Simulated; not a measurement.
# Dielectric function and optical constants of PbSe (Clausthalite), part 2 of 2

Wanted: where PbSe (Clausthalite) starts to absorb, how strongly, and its refractive index.

DFT, PBE, plane-wave PAW, default files, scalar-relativistic, independent-particle optical response without local fields.

So far. Step 2 (Ground state and bands): There is a gap, 0.29 eV on the path, so no carriers' term is needed. The cell is left with a pressure of 2.4 GPa, as it stands unrelaxed at this level.

### 3. Spectrum (continued)

The reflectivity at normal incidence, any direction has structure finer than the step of the table below, so its rows give means over 2 eV, whole bins alone (the curve runs from 0 to 22 eV). Peaks (eV: height): 2.9: 70.8, 7.1: 37.7, 8.2: 41.3, 13.6: 40.3.

The reflectivity at normal incidence, any direction by photon energy; means over each step:

| photon energy (eV) | reflectivity at normal incidence, any direction (%) |
| --- | --- |
| 2 | 57.3 |
| 4 | 66.7 |
| 6 | 39.7 |
| 8 | 33.5 |
| 10 | 34.3 |
| 12 | 35.0 |
| 14 | 32.0 |
| 16 | 8.91 |
| 18 | 3.11 |
| 20 | 4.14 |

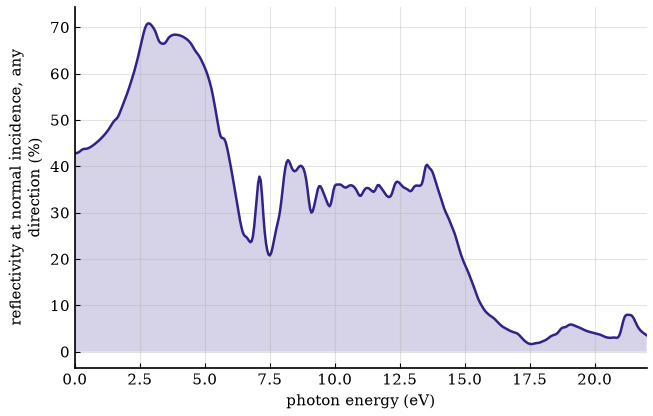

Reflectivity at normal incidence, any direction against photon energy.

Values under 1 per cm are given as 1. The absorption coefficient, any direction by photon energy:

```csv
photon energy (eV),"absorption coefficient, any direction (1/cm)"
0.00,1
2.00,4.1e5
4.00,1.3e6
6.00,9.0e5
8.00,1.4e6
10.00,1.3e6
12.00,1.2e6
14.00,8.7e5
16.00,4.3e5
18.00,5.0e5
20.00,6.0e5
22.00,4.4e5
```

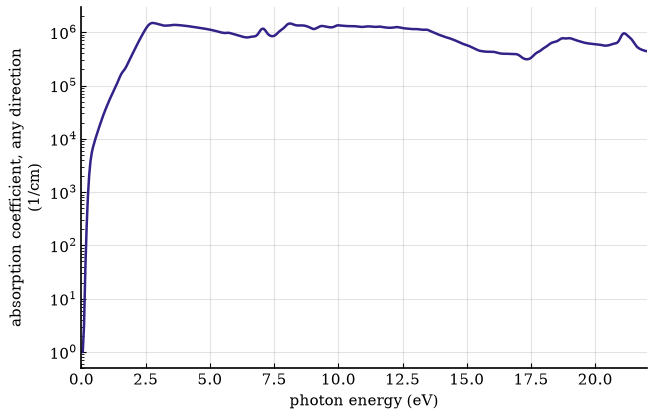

Absorption coefficient, any direction, plotted against photon energy.

Table of refractive index n and extinction k by photon energy:

| photon energy (eV) | n | k |
| --- | --- | --- |
| 0 | 4.78 | 0 |
| 2 | 6.18 | 2.00 |
| 4 | 1.25 | 3.27 |
| 6 | 0.833 | 1.48 |
| 8 | 1.40 | 1.70 |
| 10 | 0.808 | 1.33 |
| 12 | 0.577 | 0.995 |
| 14 | 0.367 | 0.610 |
| 16 | 0.628 | 0.265 |
| 18 | 0.917 | 0.277 |
| 20 | 0.790 | 0.294 |
| 22 | 0.737 | 0.198 |

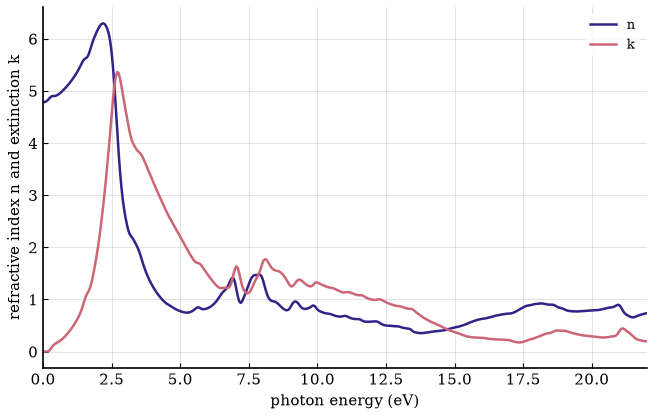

Refractive index n and extinction k against photon energy.

From ε follow the optical constants at some laser and lamp lines:

| wavelength (nm) | n | k | R (%) | 1/α |
| --- | --- | --- | --- | --- |
| 1550 | 5.05 | 0.294 | 44.9 | 419 nm |
| 1064 | 5.30 | 0.548 | 47.0 | 154 nm |
| 800 | 5.62 | 1.049 | 50.0 | 61 nm |
| 532 | 6.20 | 3.520 | 61.4 | 12 nm |
| 450 | 3.81 | 5.336 | 70.5 | 6.7 nm |
| 365 | 2.05 | 3.885 | 66.4 | 7.5 nm |
| 308 | 1.23 | 3.238 | 68.2 | 7.6 nm |

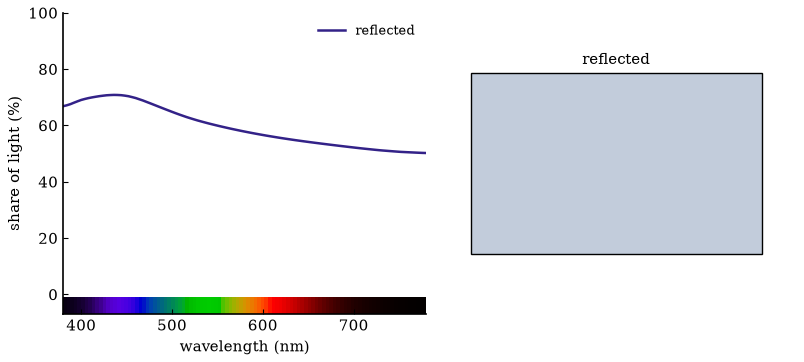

Light reflected across the visible range, with the colour that it makes of daylight (sRGB).

A polished face would reflect 60 % of daylight and look faintly blue (CIE x = 0.295, y = 0.312 under D65).

The f-sum over the summed bands holds 20.8 of the cell's 30 electrons outside the frozen cores, 22 of which lie in bands more than 12 eV below the Fermi level, whose transitions come at higher energies. Up to 22 eV the strength has a mean oscillator energy of 3.5 eV, well above the main peak, so higher transitions carry much of it.

### 4. What came out

```
gap on the path                                                                                                                                     : 0.288 eV
least direct gap on the path                                                                                                                        : 0.288 eV
electronic dielectric constant ε∞, mean over x, y and z (by symmetry where fewer were run) (independent particles)                                  : 22.9
absorption onset, first axis (α over 10⁴ cm⁻¹, or the direct gap if that lies higher)                                                               : 0.542 eV
main peak of Im epsilon, first axis                                                                                                                 : 2.55 eV
centre of weight of the strongest loss peak in the window, first axis                                                                               : 14.9 eV
photocurrent from vertical transitions in a film 500 nm thick on a perfect mirror (two passes), AM1.5G, no front reflection, all carriers collected : 64.4 mA/cm²
```

In words: At this level (PBE, independent particles) PbSe has ε∞ = 22.9 and n = 5.05 at 1550 nm; absorption sets in near 0.5 eV, and Im ε peaks at 2.5 eV. The gap on the path is direct, 0.29 eV. The absorption coefficient passes 10⁴ cm⁻¹ at 0.54 eV, in the infrared, so it absorbs across the visible. The strongest loss structure up to 22 eV has its centre of weight at 14.9 eV; a free-electron gas of the 20.8 electrons in the f-sum would put its plasmon at 22.4 eV. Distinct maxima of Im ε, read by a parabola through the highest points, lie at 2.55 eV (53) and 7.98 eV (4.8). The f-sum over the summed bands holds 20.8 of the cell's 30 electrons outside the frozen cores, 22 of which lie in bands more than 12 eV below the Fermi level, whose transitions come at higher energies. Up to 22 eV the strength has a mean oscillator energy of 3.5 eV, well above the main peak, so higher transitions carry much of it. A polished face would reflect 60 % of daylight and look faintly blue (CIE x = 0.295, y = 0.312 under D65). Excitons and phonon-assisted transitions are missing, and so are local fields; PBE gaps are as a rule too small, which pulls the onset down and ε∞ up, while the missing spin-orbit coupling works the other way with such heavy atoms. In the base run ε includes the program's bounded estimate of what the bands above those summed add. Spin-orbit coupling is left out although heavy atoms are present.

Computed beside measured:

| quantity | measured | PBE |
| --- | --- | --- |
| band gap (least gap) (eV) | 0.24 | 0.29 (+0.05 eV) |

Measured values from pmc:9296461 (2022).

Verdict: The band gap is off by +0.05 eV. An optical gap can lie under the band gap by the exciton's binding. Spin-orbit coupling, left out here, can change the gap with such heavy elements. Zero-point and thermal motion shift the measured gap. No cell relaxation is part of this session.

Wall times in the study that this comes from, which may hold more runs than are used here (PBE, PbSe, 2 atoms, k-mesh 6×6×6, cutoff 420 eV), all on 4 threads of Arm Neoverse V1, shared host:

| run | dense mesh | wall time |
| --- | --- | --- |
| SCF and bands | – | 1.6 s |
| SCF and optical response | 10×10×10 | 9.6 s |

[Logs are printed without paths, hosts, clocks, repeated set-up lines and the standing remarks that a program may print on its own settings, such as how far it seeks lower states.]

[Hosts, paths, dates, database ids (printed as entryN), source tags and the programs' standing remarks are cut or masked in the printed files.]
